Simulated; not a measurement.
Run report: LaIn12Ga11N24, geometry relaxation (part 1 of 3)

The run: geometry relaxation of LaIn12Ga11N24 (defect cell, 48 atoms in the cell). Method and program: DFT PBE, scalar-relativistic, plane waves, PAW, spin-polarised.

The structure derives from a Materials Project entry.

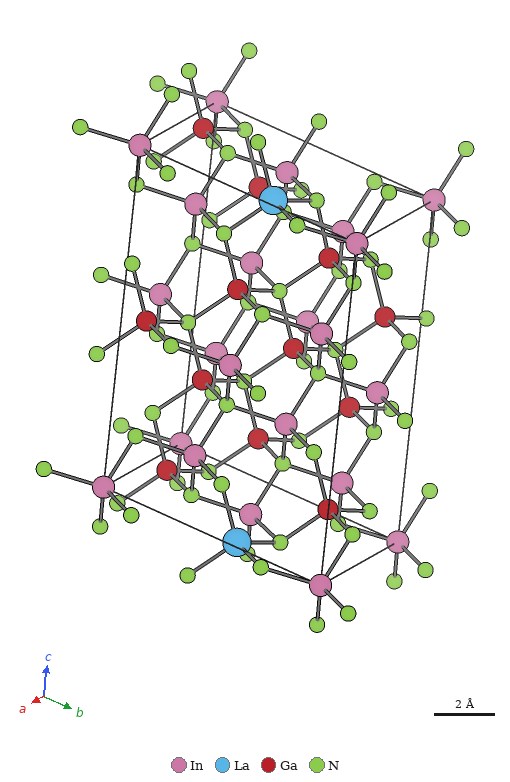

The starting structure (ball-and-stick view of the cell of the calculation, seen slightly off an axis; bonded neighbours outside the cell are drawn too). An atom can appear more than once, as a periodic image.

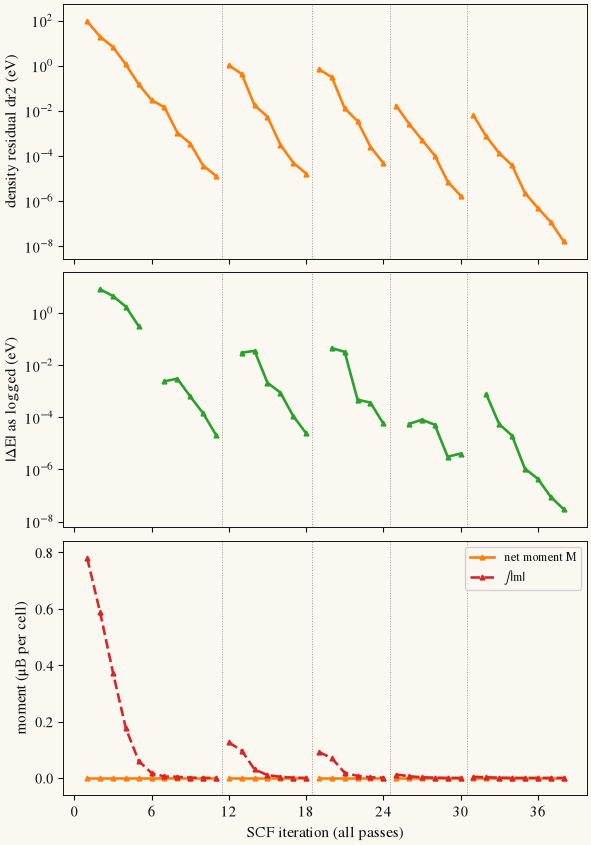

Convergence of the self-consistent field: density residual dr2, size of the energy change and magnetic moment against the SCF iteration. The dotted lines part the SCF passes of the relaxation: geometry steps, rejected trials and re-solves on a re-selected basis. The 5 passes take 6 to 11 iterations each, 38 in all. The net moment stays at 0.0 μB per cell, and ∫|m| falls to zero.

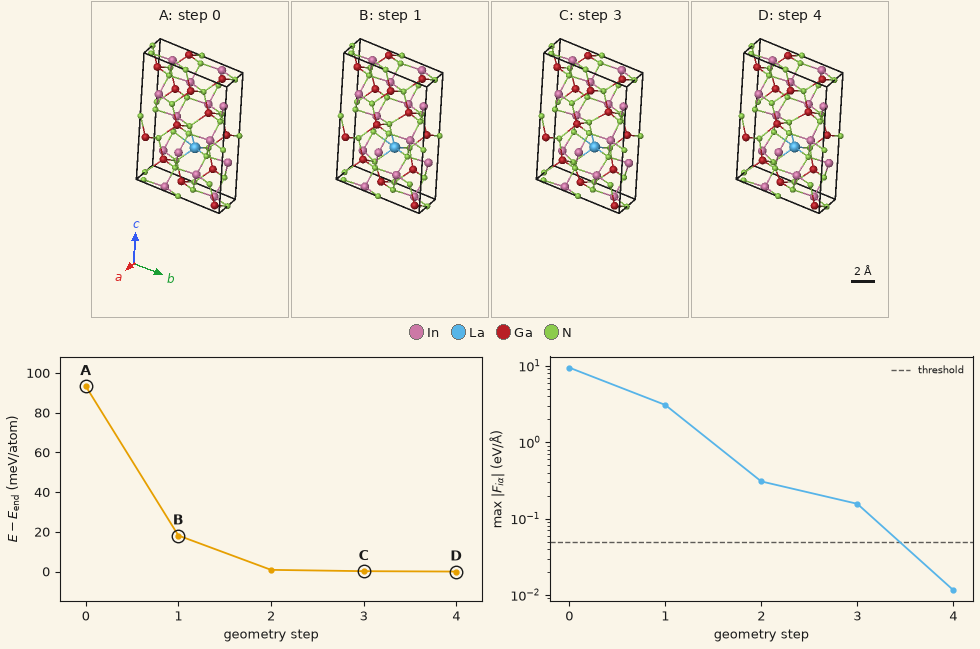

Frames of the relaxation (ball-and-stick view of the cell of the calculation (origin shifted), seen slightly off an axis) above the curves, on which the letters mark them (the first geometry is step 0 here and step 1 in the log).

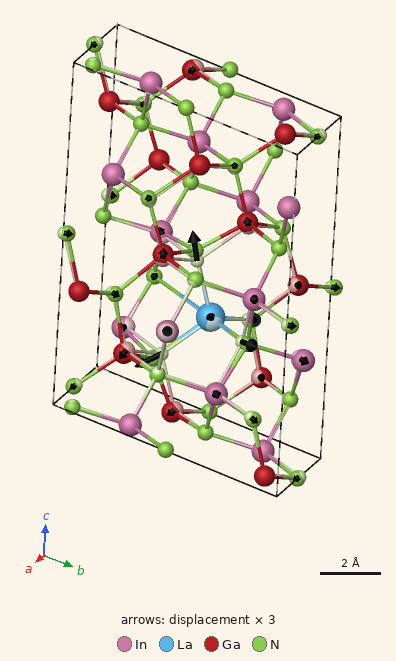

Start (faint) and end (solid) with the displacements as black arrows, magnified 3 times (ball-and-stick view of the cell of the calculation (origin shifted), seen slightly off an axis). The largest moves, 0.35 Å, are those of N39 and N48. Largest moves by element: N 0.35 Å, In 0.13 Å, Ga 0.13 Å, La 0.10 Å. The cell doesn't change. Among the contacts that change: La13–N26 1.887 → 2.293 Å, La13–N39 2.040 → 2.384 Å, La13–N48 2.081 → 2.384 Å, La13–N37 2.113 → 2.390 Å. Among the angles that change: Ga15–N38–Ga24 112.0° → 121.2°, In12–N48–La13 107.9° → 98.9°, In3–N39–Ga15 105.3° → 113.3°. Over 4 geometry steps the energy falls by 93.4 meV per atom. The largest force component goes from 9.5 to 0.012 eV/Å. (Atoms are counted from 1 in the order of the input.)

The input that produced these results follows, with the program's output.

Input
```yaml
crystal:
  lattice:
    - [-5.098932, 2.94387, -5.551613]
    - [5.098932, -2.94387, -5.551613]
    - [-5.098932, -8.83161, 5.551613]
  atoms:
    - { symbol: In, position: [0.500799, 0.500799, 0.0] }
    - { symbol: In, position: [0.000799, 0.000799, 0.0] }
    - { symbol: In, position: [0.667466, 0.167466, 0.833333] }
    - { symbol: In, position: [0.167466, 0.667466, 0.833333] }
    - { symbol: In, position: [0.834132, 0.834132, 0.666667] }
    - { symbol: In, position: [0.334132, 0.334132, 0.666667] }
    - { symbol: In, position: [0.000799, 0.500799, 0.5] }
    - { symbol: In, position: [0.500799, 0.000799, 0.5] }
    - { symbol: In, position: [0.167466, 0.167466, 0.333333] }
    - { symbol: In, position: [0.667466, 0.667466, 0.333333] }
    - { symbol: In, position: [0.334132, 0.834132, 0.166667] }
    - { symbol: In, position: [0.834132, 0.334132, 0.166667] }
    - { symbol: La, position: [0.9202319171, 0.5872247765, -0.0031146742], spin: 0.5 }
    - { symbol: Ga, position: [0.418989, 0.085655, 0.0] }
    - { symbol: Ga, position: [0.085656, 0.252322, 0.833333] }
    - { symbol: Ga, position: [0.585656, 0.752322, 0.833333] }
    - { symbol: Ga, position: [0.252322, 0.918988, 0.666667] }
    - { symbol: Ga, position: [0.752322, 0.418988, 0.666667] }
    - { symbol: Ga, position: [0.418989, 0.585655, 0.5] }
    - { symbol: Ga, position: [0.918989, 0.085655, 0.5] }
    - { symbol: Ga, position: [0.585656, 0.252322, 0.333333] }
    - { symbol: Ga, position: [0.085656, 0.752322, 0.333333] }
    - { symbol: Ga, position: [0.752322, 0.918988, 0.166667] }
    - { symbol: Ga, position: [0.252322, 0.418988, 0.166667] }
    - { symbol: "N", position: [0.593858, 0.260525, 0.0] }
    - { symbol: "N", position: [0.0873343506, 0.7573343577, -0.0058353173], spin: 0.5 }
    - { symbol: "N", position: [0.760525, 0.927192, 0.833333] }
    - { symbol: "N", position: [0.260525, 0.427192, 0.833333] }
    - { symbol: "N", position: [0.927191, 0.593858, 0.666667] }
    - { symbol: "N", position: [0.427191, 0.093858, 0.666667] }
    - { symbol: "N", position: [0.093858, 0.260525, 0.5] }
    - { symbol: "N", position: [0.593858, 0.760525, 0.5] }
    - { symbol: "N", position: [0.260525, 0.927192, 0.333333] }
    - { symbol: "N", position: [0.760525, 0.427192, 0.333333] }
    - { symbol: "N", position: [0.427191, 0.593858, 0.166667] }
    - { symbol: "N", position: [0.927191, 0.093858, 0.166667] }
    - { symbol: "N", position: [0.6957428917, 0.7059721907, 0.0021053958], spin: 0.5 }
    - { symbol: "N", position: [0.198888, 0.198888, 0.0] }
    - { symbol: "N", position: [0.8676983698, 0.369099364, 0.8306402537], spin: 0.5 }
    - { symbol: "N", position: [0.365555, 0.865555, 0.833333] }
    - { symbol: "N", position: [0.032221, 0.032221, 0.666667] }
    - { symbol: "N", position: [0.532221, 0.532221, 0.666667] }
    - { symbol: "N", position: [0.198888, 0.698888, 0.5] }
    - { symbol: "N", position: [0.698888, 0.198888, 0.5] }
    - { symbol: "N", position: [0.365555, 0.365555, 0.333333] }
    - { symbol: "N", position: [0.865555, 0.865555, 0.333333] }
    - { symbol: "N", position: [0.532221, 0.032221, 0.166667] }
    - { symbol: "N", position: [0.0325682822, 0.5288390743, 0.1644763485], spin: 0.5 }
magnetization:
  spin_polarized: true
basis:
  ecutwfc: 420
  fft_grid_basis: typed
kpoints:
  mp_grid: { grid: [2, 2, 2] }
hamiltonian:
  xc: pbe
  pseudopotentials: { kind: paw }
scf:
  occupations: { method: gaussian, width: 0.05 }
output:
  forces: true
  stress: false
  eigenvalues: false
  bader: false
  write_density: false
  volumetric_format: npy
  populations: true
relax:
  adjacent_minimum: "off"
  max_steps: 30
  f_tol: 0.05
```

Launched with:
```bash
dft run input.yaml --threads 8 --pin off --max-ram 16384MiB --backend cpu --events-out ev --progress --plain --runs-dir out
```

What the program printed
```
settings of this run that can trade accuracy for cost: output.eigenvalues: false. Do not mix this run's numbers with those of runs without the same settings; the input reference describes each key
La: projections on atomic orbitals take those of the free atom [Kr 4d10] 4f0 5s2 5p6 5d1 6s2, of charge +0.00 (hamiltonian.pseudopotentials.projection_atoms); the dataset's partial waves leave at most 1.9e-5 of an orbital's norm unspanned inside its sphere
Engine: dft, aarch64-unknown-linux-gnu
Pseudopotentials: kind: paw
Pseudopotential: In, paw, valence charge 13, recommended cutoff 420 eV (normal), In.paw
Pseudopotential: La, paw, valence charge 11, recommended cutoff 420 eV (normal), La.paw
Pseudopotential: Ga, paw, valence charge 13, recommended cutoff 420 eV (normal), Ga.paw
Pseudopotential: N, paw, valence charge 5, recommended cutoff 420 eV (normal), N.paw
Functional definition: PBE
  parameter kappa = 0.804
  parameter beta = 0.06672455060314922
  exchange = pbe_x(kappa = kappa, mu = beta*pi^2/3)
  correlation = pbe_c(beta = beta)
Crystal: 48 atoms, lattice volume = 666.664 Å³
Basis set: ecut = 420 eV, 13015 PW (Γ), exchange–correlation on 120×120×160 points (8 copies of the dense FFT grid, shifted against one another)
Bands: 265, of which v1, the nominal top of the filled ones, is band 215 counted from 1 (214 counted from 0)
Symmetry: 1 space group operations
Space group: P1 (ITA 1), of the structure as read, at distance tolerance 8.7e-5 Å
Magnetic group: BNS 1.1 (UNI 1), of the structure as read, at distance tolerance 8.7e-5 Å
k-points: 8
Non-local potential: In, projectors of the file, l = 0: 2, l = 1: 2, l = 2: 2, l = 3: 2
Non-local potential: La, projectors of the file, l = 0: 3, l = 1: 2, l = 2: 2, l = 3: 3
Non-local potential: Ga, projectors of the file, l = 0: 2, l = 1: 2, l = 2: 3, l = 3: 1
Non-local potential: N, projectors of the file, l = 0: 2, l = 1: 2, l = 2: 1
PAW form: soft (Blöchl's): semilocal exchange-correlation on the pseudo side does not see the compensation charge
PAW one-centre angular grid: In, 590 points (default); XC on 64 Gauss nodes
PAW one-centre angular grid: La, 590 points (default); XC on 64 Gauss nodes
PAW one-centre angular grid: Ga, 590 points (default); XC on 64 Gauss nodes
PAW one-centre angular grid: N, 110 points (default); XC on 64 Gauss nodes
Initial density: superposition of atomic densities (chi_scale 0.1, normalization cell, long waves kept (reshape's long-wave potential 0.19 eV rms))
Starting moments: Σ|m| = 2.5 μB on 5 of 48 sites
Initial wavefunctions: pseudopotential atomic-orbital guess
Functional: x = pbe(κ = 0.804, μ = 0.2195149727645171), c = pbe(β = 0.06672455060314922)
SCF iter   1: F=—  HF=-124256.917824 eV  |F-HF|=—  |Δ(HF+E_count)|=         —  Δρ=4.89e-2 (↑4.38e-2 ↓4.89e-2)  dr2=9.23e1  dr2_m=4.18e-1  M=0.000 μB ∫|m|=0.780 μB  β_m=0.30  ethr=3.10e-3  ⟨swp⟩=6.0  Hψ=15599  notcnv=0  defer=3
Mixer restart at iter 1: flushing history
preconditioner: auto → Resta (q_TF=auto, 2.536 Å⁻¹)  ε∞=5.1  [insulator: Δε(μ)=0.806 eV  Ē_g=14.607 eV  σ=0.050 eV  W_gap=1.00  n_scr=192 (ndim 8)  ℏωp=29.8 eV  f_vac=0.000  D(μ)=0.00/eV (n_scr^D=0)  ε∞_Penn≈5.1]
spin=Collinear: Resta preconditioning applied to the charge; magnetization (m = ρ↑ − ρ↓) channel mixes plain (no charge-response kernel on spin).
SCF iter   2: F=—  HF=-124248.574926 eV  |F-HF|=—  |Δ(HF+E_count)|=    8.34e0  Δρ=2.75e-2 (↑2.41e-2 ↓2.75e-2)  dr2=1.92e1  dr2_m=2.09e-1  M=0.000 μB ∫|m|=0.588 μB  β_m=0.38  ethr=3.10e-3  ⟨swp⟩=3.0  Hψ=8452  notcnv=0  defer=720
SCF iter   3: F=—  HF=-124253.190090 eV  |F-HF|=—  |Δ(HF+E_count)|=    4.62e0  Δρ=1.56e-2 (↑1.32e-2 ↓1.56e-2)  dr2=6.69e0  dr2_m=7.93e-2  M=0.000 μB ∫|m|=0.374 μB  β_m=0.51  ethr=3.10e-3  ⟨swp⟩=2.0  Hψ=7744  notcnv=0  defer=720
SCF iter   4: F=—  HF=-124254.988525 eV  |F-HF|=—  |Δ(HF+E_count)|=    1.80e0  Δρ=5.37e-3 (↑5.33e-3 ↓5.37e-3)  dr2=1.13e0  dr2_m=9.87e-3  M=0.000 μB ∫|m|=0.176 μB  β_m=0.60  ethr=1.56e-3  ⟨swp⟩=2.7  Hψ=8459  notcnv=0  defer=704
SCF iter   5: F=—  HF=-124254.668156 eV  |F-HF|=—  |Δ(HF+E_count)|=   3.20e-1  Δρ=2.67e-3 (↑2.67e-3 ↓2.36e-3)  dr2=1.48e-1  dr2_m=4.37e-4  M=0.000 μB ∫|m|=0.060 μB  β_m=0.80  ethr=2.62e-4  ⟨swp⟩=2.6  Hψ=6109  notcnv=0  defer=704
SCF iter   6: F=—  HF=-124254.852269 eV  |F-HF|=—  |Δ(HF+E_count)|=         —  Δρ=1.04e-3 (↑1.01e-3 ↓1.04e-3)  dr2=3.00e-2  dr2_m=9.88e-5  M=0.000 μB ∫|m|=0.017 μB  β_m=0.80  ethr=3.43e-5  ⟨swp⟩=2.0  Hψ=8396  notcnv=0  defer=708
SCF iter   7: F=—  HF=-124254.854710 eV  |F-HF|=—  |Δ(HF+E_count)|=   2.44e-3  Δρ=6.75e-4 (↑6.69e-4 ↓6.75e-4)  dr2=1.43e-2  dr2_m=6.34e-6  M=0.000 μB ∫|m|=0.005 μB  β_m=0.67  ethr=6.97e-6  ⟨swp⟩=2.0  Hψ=7682  notcnv=0  defer=708
SCF iter   8: F=—  HF=-124254.851627 eV  |F-HF|=—  |Δ(HF+E_count)|=   3.08e-3  Δρ=1.61e-4 (↑1.61e-4 ↓1.56e-4)  dr2=1.09e-3  dr2_m=3.46e-6  M=0.000 μB ∫|m|=0.004 μB  β_m=0.83  ethr=3.34e-6  ⟨swp⟩=2.0  Hψ=7384  notcnv=0  defer=708
SCF iter   9: F=—  HF=-124254.852267 eV  |F-HF|=—  |Δ(HF+E_count)|=   6.40e-4  Δρ=1.14e-4 (↑1.07e-4 ↓1.14e-4)  dr2=3.56e-4  dr2_m=2.38e-7  M=0.000 μB ∫|m|=0.001 μB  β_m=0.73  ethr=2.53e-7  ⟨swp⟩=2.0  Hψ=7680  notcnv=0  defer=708
SCF iter  10: F=—  HF=-124254.852412 eV  |F-HF|=—  |Δ(HF+E_count)|=   1.45e-4  Δρ=3.65e-5 (↑3.65e-5 ↓3.64e-5)  dr2=3.77e-5  dr2_m=8.51e-8  M=0.000 μB ∫|m|=0.000 μB  β_m=0.77  ethr=8.29e-8  ⟨swp⟩=2.0  Hψ=7664  notcnv=0  defer=708
SCF iter  11: F=-124254.852424 eV  HF=-124254.852434 eV  |F-HF|=9.83e-6  |Δ(HF+E_count)|=   2.15e-5  Δρ=2.30e-5 (↑2.11e-5 ↓2.30e-5)  dr2=1.31e-5  dr2_m=3.93e-8  M=0.000 μB ∫|m|=0.000 μB  ethr=8.77e-9  ⟨swp⟩=2.0  Hψ=13916  notcnv=0
WARN: the starting moments were not kept: the SCF closed with an absolute magnetisation of 3.8e-4 μB, where they sum to 2.5 μB in size (5 sites). That is at most 0.1 of that sum. Measured as dr2_m measures the in/out step, that magnetisation stands 1.0e-8 eV from none, at or under the dr2_threshold of 6.3e-5 eV: it is no larger than a step whose dr2_m would equal this threshold. The system may hold no moment; this SCF shows only that its start led to no more than that. To try another start: raise the starting moments (crystal.atoms[].spin, magnetization.per_species, magnetization.initial_magnetization, or on a non-collinear deck that types none of these the spinor_matrix: blocks that start its atoms; where the total moment is fixed, keep their sum and leave initial_magnetization as it is; typed ones take the place of any that the run laid by itself, positive ones on a crystal's lanthanoids without a Hubbard term where scf.initial_density.shell_occupations: [] is typed) or, if the notice of its spin-set hold's release reads "site moments contracting" or "site moments show no strong build", lengthen the hold (scf.mixing.spin_hold: { on: { confirm: 4 } }). Each may lead to a state that holds a moment. A second SCF, from the converged charge density, with the starting moments and any scf.initial_density.shell_occupations laid on it anew, would have followed, and was not run: the deck does not ask for one (magnetization.retry_lost_moments is false, the default). To let it run, set magnetization.retry_lost_moments: true and run the deck again, where that key's refused combinations let it; where memory then withholds it, that run's warning says so.
SCF 1 converged in 11 iterations: F = -124254.852424 eV  dr2 = 1.31e-5
  greatest PAW one-centre occupation: 0.995 electrons in one spin orbital (limit 2), on the Ga atom at site 18 (counted from 0), in its partial waves of l = 2
```

Timing: the run behind this (48 atoms in its input) took 5.6 min (wall time) on 8 threads of Arm Neoverse N1, with a peak memory of 7 GiB. The host was shared, and the program was a development build.
